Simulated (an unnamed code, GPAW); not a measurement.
# Te2Pt (model structure): what the settings do to the optical spectrum

Aim: to see which settings the spectrum of Te2Pt (model structure) depends on. The structure is a model built here, which may or may not match a known phase. The cell is first relaxed with the unnamed code.

Program: GPAW 26.7.0. Level of theory: DFT, PBE, plane-wave PAW (GPAW data sets), scalar-relativistic, RPA, optical limit. Results are calculated unless marked as measured.

## (1) Starting point

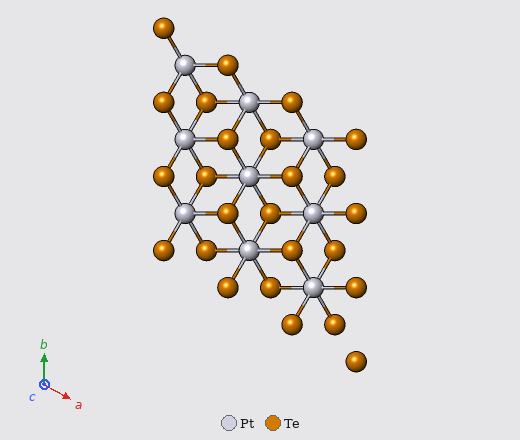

Start, viewed from above; platinum light grey, tellurium orange. 3×3×1 cells are drawn. Bonds to atoms that aren't drawn are left out. Some periodic images of atoms are drawn too.

The cell holds 3 atoms: 1 Pt and 2 Te. Cell: a = 4.010 Å, b = 4.010 Å, c = 28.893 Å, α = 90.0°, β = 90.0°, γ = 120.0°. All Pd replaced by Pt in a single layer of Te2Pd. Vacuum lies along c. The height across the vacuum is the one that the program set for its solve, not the one typed.

## (2) Relaxation

Spectra hang on bond lengths, so the cell is first brought to its minimum.

This step: DFT, PBE, plane-wave PAW, default files, scalar-relativistic, relaxation (unnamed code).

Input file input.yaml:

```yaml
crystal:
  lattice:
    - [4.0102384325, 2.9e-09, 0.0]
    - [-2.0051192188, 3.4729683564, 0.0]
    - [0.0, 0.0, 18.5631]
  atoms:
    - { symbol: Pt, position: [0.3333333333, 0.6666666667, 0.5] }
    - { symbol: Te, position: [0.0, 0.0, 0.56858834] }
    - { symbol: Te, position: [0.6666666667, 0.3333333333, 0.43141166] }
  periodic: [true, true, false]
kpoints:
  mp_grid: { grid: [7, 7, 1] }
scf:
  occupations: { method: fermi_dirac, width: 0.05 }
hamiltonian:
  xc: pbe
output:
  forces: true
  stress: true
  write_density: true
  write_potential: true
  elf: true
  volumetric_format: npy
relax:
  f_tol: 0.02
  max_steps: 50
  cell: {}
```

Launch:

```console
$ dft run input.yaml --threads 1 --pin off --max-ram 4096MiB --backend cpu --events-out ev --progress --plain --runs-dir out
```

Numbers of over 12 decimals in the logs are rounded to 6 here.

What it wrote:

```text
[...]
F+E_penalty+E_count = -26484.02192457 eV   max|allowed force component| = 4.313e-3 eV/Å   (the final SCF, on the basis selected at the relaxed cell)
  cell:  # Å, volume = 405.3961 Å³
    - [4.025124, 2.9330906073836462e-9, 0]
    - [-2.012562, 3.485860, 0]
    - [0, 0, 28.892849]
  atoms:
    - { symbol: Pt, position: [0.333333, 0.666667, 0.321240] }
    - { symbol: Te, position: [2.7342098442302216e-18, 1.224976526399656e-18, 0.369286] }
    - { symbol: Te, position: [0.666667, 0.333333, 0.273195] }
[key lines of the parts left out:]
SCF converged after 6 iterations
Free energy (F): -26484.021925 eV
Fermi energy:    -4.376891 eV
P = ½ c Tr σ = -0.0234 N/m
```

It took 32 s on 1 thread of Arm Neoverse V1, shared host; peak memory 0.55 GiB.

With the open boundary the program solves in a cell lengthened to 28.9 Å along the normal; volumes below are of that cell.

Relaxation path:

```tsv
step	energy less that of the first step (eV)	largest force component (eV/Å)	volume (Å³)
1	0.0000	1.4455	402.40
2	-0.1026	0.7995	407.13
3	-0.1721	0.0333	406.11
4	-0.1723	0.0043	405.40
5*	-0.1725	0.0043	405.40
```

Relaxation steps marked * repeat the geometry before them on a plane-wave basis chosen anew for their cell, so energy and pressure can jump there.

Forces are held to the 12 operations that the run works with; a distortion that breaks them can't arise in this run.

```tsv
cell as run	before	after	change
a (Å)	4.010	4.025	+0.4 %
b (Å)	4.010	4.025	+0.4 %
```

The atoms that moved most (Å, along periodic axes as changes of fractional coordinates times the final cell, across vacuum about the mean position):

```tsv
atom	dx	dy	dz	length
Te2	0.000	0.000	0.115	0.115
Te3	0.000	0.000	-0.115	0.115
```

The relaxed structure:

```
Pt Te
1.0
     4.02512    0.00000    0.00000
    -2.01256    3.48586    0.00000
     0.00000    0.00000   28.89285
Pt Te
1 2
Direct
  0.33333 0.66667 0.32124
  0.00000 0.00000 0.36929
  0.66667 0.33333 0.27319
```

The relaxation ends with a largest force component of 0.0043 eV/Å.

## (3) Ground state

The self-consistent density comes first; it also tells whether there is a gap, which decides the occupations and the need for a Drude term.

This step: DFT, PBE, plane-wave PAW (GPAW data sets), scalar-relativistic, ground state (GPAW 26.7.0).

The cell differs from the one that the last finished run ended in (c 28.893 → 18.563 Å).

Input file gs.py:

```python
from ase import Atoms
from ase.dft.bandgap import bandgap
from gpaw import GPAW, PW, FermiDirac

atoms = Atoms(['Pt', 'Te', 'Te'],
              cell=[[4.025124031062, 0.000000002922, 0.000000000000],
                    [-2.012562018062, 3.485859662822, 0.000000000000],
                    [0.000000000000, 0.000000000000, 18.563100000000]],
              scaled_positions=[[0.333333333333, 0.666666666667, 0.500000000000],
                                [0.000000000000, 0.000000000000, 0.574781169400],
                                [0.666666666667, 0.333333333333, 0.425218830600]],
              pbc=[True, True, False])
atoms.calc = GPAW(mode=PW(500), xc='PBE', kpts={'size': (7, 7, 1), 'gamma': True},
                  occupations=FermiDirac(0.05), maxiter=150, txt='gs.txt')
print('energy (eV)', atoms.get_potential_energy())
print('Fermi level (eV)', atoms.calc.get_fermi_level())
print('valence electrons', atoms.calc.get_number_of_electrons())
print('gap (eV)', bandgap(atoms.calc, output=None)[0])
print('direct gap (eV)', bandgap(atoms.calc, direct=True, output=None)[0])
atoms.calc.write('gs.gpw')
```

Launch:

```console
$ OMP_NUM_THREADS=1 python gs.py
```

What it wrote:

```text
__  _  _
 | _ |_)|_||  |
 |__||  | ||/\| - 26.7.0

Versions:
  Python: 3.12.14
  ASE:    3.29.0
  Numpy:  2.5.5
  Scipy:  1.18.1
  Libxc:  7.0.0

Input parameters:
  mode=PW(ecut=500.0),
  kpts=MonkhorstPack(size=(7, 7, 1), gamma=True),
  maxiter=150,
  occupations=Occupations(name='fermi-dirac', width=0.05, fixmagmom=False),
  xc=XC(name='PBE')

Diagonalizing LCAO Hamiltonian
Converting LCAO to pw mode

       TePt

[...]
|         18 |         3.571 |     0.000 |
|         19 |         3.767 |     0.000 |

Gap: 0.856 eV
Transition (v -> c):
  (s=0, k=0, n=13, [0.00, 0.00, 0.00]) -> (s=0, k=6, n=14, [0.43, 0.29, 0.00])
Direct/indirect transitions are different
Direct gap: 1.370 eV
Transition at: (s=0, k=2, n=13, [0.29, -0.14, 0.00])
vacuum-level: 3.649  # V

--- standard output ---
energy (eV) -13.952357
Fermi level (eV) -0.750798
valence electrons 28.0
gap (eV) 0.855640
direct gap (eV) 1.369620
[key lines of the parts left out:]
Converged in 15 steps
Free energy:     -13.952373
dipole moment: (-7.682730, -15.375734, -0.000523)  # |e|*Ang
```

This step gave:

```
energy                 : -13.95 eV
Fermi energy           : -0.7508 eV
gap on the k-mesh      : 0.8556 eV
direct gap on the mesh : 1.370 eV
electrons              : 28
```

There is a gap, 0.86 eV on this mesh (points off the mesh can give less), so no carriers' term is needed.

## (4) Bands for the response

At the fixed density, many empty bands are solved on the mesh of the response, since the spectrum sums over them.

This step: DFT, PBE, plane-wave PAW (GPAW data sets), scalar-relativistic, bands at fixed density (GPAW 26.7.0).

Input file nscf.py:

```python
from ase.dft.bandgap import bandgap
from gpaw import GPAW, FermiDirac

calc = GPAW('gs.gpw').fixed_density(kpts={'size': (18, 18, 1), 'gamma': True}, nbands=61, convergence={'bands': 55},
                                    occupations=FermiDirac(0.001), txt='nscf.txt')
print('gap (eV)', bandgap(calc, output=None)[0])
print('direct gap (eV)', bandgap(calc, direct=True, output=None)[0])
print('top band over the Fermi level (eV)', min(calc.get_eigenvalues(kpt=k)[54] for k in range(len(calc.get_ibz_k_points()))) - calc.get_fermi_level())
calc.write('full.gpw', mode='all')
```

Launch:

```console
$ OMP_NUM_THREADS=1 python nscf.py
```

What it wrote:

```text
Diagonalizing LCAO Hamiltonian
Converting LCAO to pw mode
convergence criteria:
- Maximum integral of absolute [eigenst]ate change: 4e-08 eV^2 / valence electron
maximum number of iterations: 150

SCF iterations
|iter     |      energy | eigst |  dens |
|iter:   1||             | +3.58 |       |
|iter:   2||             | +2.13 |       |
|iter:   3||             | +1.17 |       |
[...]
|iter:  14||             | -6.93 |       |
|iter:  15||             | -7.37 |       |
|iter:  16||             | -7.71c|       |
SCF steps: 16
  __  _  _
 | _ |_)|_||  |
 |__||  | ||/\| - 26.7.0

Versions:
  Python: 3.12.14
  ASE:    3.29.0
  Numpy:  2.5.5
  Scipy:  1.18.1
  Libxc:  7.0.0

Input parameters:
  mode=PW(ecut=500.0),
  convergence={'bands': 55},
  gpts=array([21, 21, 96]),
  kpts=MonkhorstPack(size=(18, 18, 1), gamma=True),
  maxiter=150,
  nbands=61,
  occupations=Occupations(name='fermi-dirac', width=0.001, fixmagmom=False),
  parallel={},
  xc=XC(name='PBE')

--- standard output ---
gap (eV) 0.736463
direct gap (eV) 1.022294
top band over the Fermi level (eV) 16.866177
```

This step gave:

- gap on the k-mesh: 0.7365 eV
- direct gap on the mesh: 1.022 eV

## (5) Dielectric function, RPA

Transitions between filled and empty bands, summed over the zone, give the optical response, so mesh, band count and broadening shape it.

The induced potential is part of this response.

This step: DFT, PBE, plane-wave PAW (GPAW data sets), scalar-relativistic, RPA, optical limit (GPAW 26.7.0).

Input file df.py:

```python
from gpaw.response.df import DielectricFunction

df = DielectricFunction('full.gpw', frequencies={'type': 'nonlinear', 'domega0': 0.03, 'omega2': 8},
                        ecut=30,
                        eta=0.1,
                        nbands=55,
                        truncation='2D',
                        txt='df.txt')
for direction in ['x', 'z']:
    df.get_polarizability(xc='RPA', direction=direction, filename=f'df_{direction}.csv')
```

Launch:

```console
$ OMP_NUM_THREADS=1 python df.py
```

What it wrote:

```text
Using integrator: PointIntegrator
NonLinearFrequencyDescriptor(from 0.000 to 72.254 eV, 509 points)
Nonperiodic BCs:  [False False  True]
Using integrator: PointIntegrator
NonLinearFrequencyDescriptor(from 0.000 to 72.254 eV, 509 points)
Nonperiodic BCs:  [False False  True]

Calculating chi0 body with:
    Ground state adapter containing:
    Number of spins: 1
    Number of kpoints: 324
    Number of irreducible kpoints: 37
    Number of completely occupied states: 14
    Number of partially occupied states: 14

    Linear response parametrization:
    q_c: [0.0, 0.0, 0.0]
[...]
Calculating chi0 optical extensions with:
    Ground state adapter containing:
    Number of spins: 1
    Number of kpoints: 324
    Number of irreducible kpoints: 37
    Number of completely occupied states: 14
    Number of partially occupied states: 14

    Linear response parametrization:
    Number of frequency points: 509
    Planewave cutoff: 30.0
    Number of bands: 55
    Number of planewaves: 95
    Broadening (eta): 0.1
Integrating chi0 head and wings.

Symmetries of q_c:
    Direct symmetries (Uq -> q): 6
    Indirect symmetries (TUq -> q): 6
In total 12 allowed symmetries.

37 groups of equivalent kpoints. 88.580247% reduction.

Integral kind: spectral function wings
```

Read-outs, printed or worked out from the files:

* static polarisability along x: 10.87 Å

The absorbance of the free sheet, E ∥ x has structure finer than the step of the table below, so its rows give means over 1 eV, whole bins alone (the curve runs from 0 to 15.0 eV). Peaks (eV: height): 1.5: 12.7, 2.3: 10.5, 3.5: 10.5, 5.2: 16.6, 10.0: 8.59.

Sum at mesh points, not converged in k; values under the direct gap are tails of Lorentzian lines. Table of absorbance of the free sheet, E ∥ x by photon energy; means over each step:

```tsv
photon energy (eV)	absorbance of the free sheet, E ∥ x (%)
1	5.59
2	9.88
3	9.05
4	6.48
5	13.7
6	11.7
7	5.75
8	4.88
9	6.42
10	7.84
11	6.68
12	5.27
13	5.05
14	4.93
```

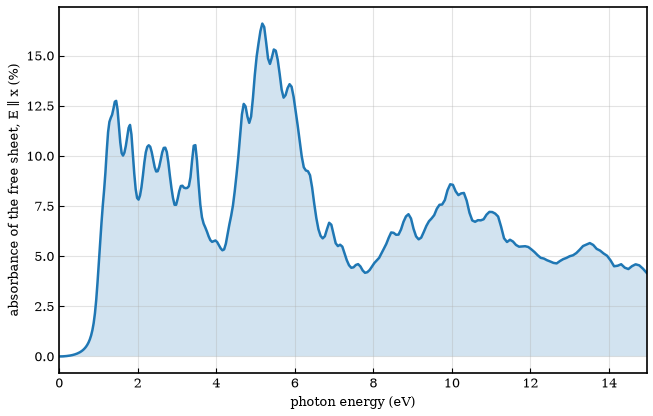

Absorbance of the free sheet, E ∥ x against photon energy.

## (6) Scissors of 0.5 eV

A scissors shift moves all empty bands up rigidly, as a cheap stand-in for the quasiparticle correction.

df.py, as its differences from that of step 5:

```diff
@@ -7,4 +7,5 @@
                         truncation='2D',
+                        eshift=0.5,
                         txt='df.txt')
-for direction in ['x', 'z']:
+for direction in ['x']:
     df.get_polarizability(xc='RPA', direction=direction, filename=f'df_{direction}.csv')
```

Launch:

```console
$ OMP_NUM_THREADS=1 python df.py
```

What it wrote:

```text
Using integrator: PointIntegrator
NonLinearFrequencyDescriptor(from 0.000 to 72.254 eV, 509 points)
Nonperiodic BCs:  [False False  True]
Using integrator: PointIntegrator
NonLinearFrequencyDescriptor(from 0.000 to 72.254 eV, 509 points)
Nonperiodic BCs:  [False False  True]

Calculating chi0 body with:
    Ground state adapter containing:
    Number of spins: 1
    Number of kpoints: 324
    Number of irreducible kpoints: 37
    Number of completely occupied states: 14
    Number of partially occupied states: 14

    Linear response parametrization:
    q_c: [0.0, 0.0, 0.0]
[...]
Calculating chi0 optical extensions with:
    Ground state adapter containing:
    Number of spins: 1
    Number of kpoints: 324
    Number of irreducible kpoints: 37
    Number of completely occupied states: 14
    Number of partially occupied states: 14

    Linear response parametrization:
    Number of frequency points: 509
    Planewave cutoff: 30.0
    Number of bands: 55
    Number of planewaves: 95
    Broadening (eta): 0.1
Integrating chi0 head and wings.

Symmetries of q_c:
    Direct symmetries (Uq -> q): 6
    Indirect symmetries (TUq -> q): 6
In total 12 allowed symmetries.

37 groups of equivalent kpoints. 88.580247% reduction.

Integral kind: spectral function wings
```

This step gave:

| Quantity | Value |
| --- | --- |
| static polarisability along x | 8.635 Å |
| strongest absorbance peak | 5.683 eV |
| peak absorbance | 17.96 % |

The absorbance of the free sheet has structure finer than the step of the table below, so its rows give means over 1 eV, whole bins alone (the curve runs from 0 to 15.0 eV). Peaks (eV: height): base run 1.5: 12.7, 2.3: 10.5, 3.5: 10.5, 5.2: 16.6, 10.0: 8.59; scissors of 0.5 eV 1.9: 16.4, 2.8: 12.6, 3.9: 12.0, 5.7: 17.9, 10.5: 9.02.

The runs together. Absorbance of the free sheet against photon energy; means over each step:

```tsv
photon energy (eV)	base run (%)	scissors of 0.5 eV (%)
1	5.59	1.05
2	9.88	13.2
3	9.05	11.1
4	6.48	8.92
5	13.7	9.99
6	11.7	15.7
7	5.75	8.70
8	4.88	5.09
9	6.42	6.30
10	7.84	7.39
11	6.68	7.78
12	5.27	6.27
13	5.05	5.10
14	4.93	5.53
```

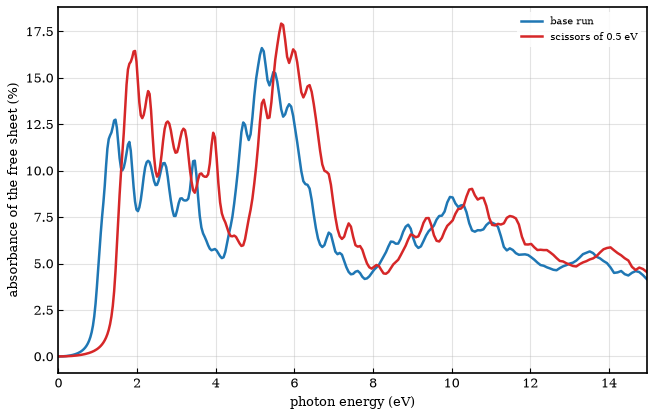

Absorbance of the free sheet against photon energy.

The static polarisability goes from 10.9 to 8.64 Å.

## (7) Fewer bands

Transitions reach only as high as the empty bands summed, and the bands left out also lower the static response.

df.py, as its differences from that of step 6:

```diff
@@ -5,5 +5,4 @@
                         eta=0.1,
-                        nbands=55,
+                        nbands=27,
                         truncation='2D',
-                        eshift=0.5,
                         txt='df.txt')
```

Launch:

```console
$ OMP_NUM_THREADS=1 python df.py
```

What it wrote:

```text
Using integrator: PointIntegrator
NonLinearFrequencyDescriptor(from 0.000 to 63.145 eV, 494 points)
Nonperiodic BCs:  [False False  True]
Using integrator: PointIntegrator
NonLinearFrequencyDescriptor(from 0.000 to 63.145 eV, 494 points)
Nonperiodic BCs:  [False False  True]

Calculating chi0 body with:
    Ground state adapter containing:
    Number of spins: 1
    Number of kpoints: 324
    Number of irreducible kpoints: 37
    Number of completely occupied states: 14
    Number of partially occupied states: 14

    Linear response parametrization:
    q_c: [0.0, 0.0, 0.0]
[...]
Calculating chi0 optical extensions with:
    Ground state adapter containing:
    Number of spins: 1
    Number of kpoints: 324
    Number of irreducible kpoints: 37
    Number of completely occupied states: 14
    Number of partially occupied states: 14

    Linear response parametrization:
    Number of frequency points: 494
    Planewave cutoff: 30.0
    Number of bands: 27
    Number of planewaves: 95
    Broadening (eta): 0.1
Integrating chi0 head and wings.

Symmetries of q_c:
    Direct symmetries (Uq -> q): 6
    Indirect symmetries (TUq -> q): 6
In total 12 allowed symmetries.

37 groups of equivalent kpoints. 88.580247% reduction.

Integral kind: spectral function wings
```

Numbers from this step:

```
static polarisability along x : 10.73 Å
```

[end of part 1 of 2]

[Machine, clock and banner lines and Python warnings are left out of the logs.]

[Logs are printed without paths, hosts, clocks, repeated set-up lines and the standing remarks that a program may print on its own settings, such as how far it seeks lower states.]

[Hosts, paths, dates, database ids (printed as entryN), source tags and the programs' standing remarks are cut or masked in the printed files.]
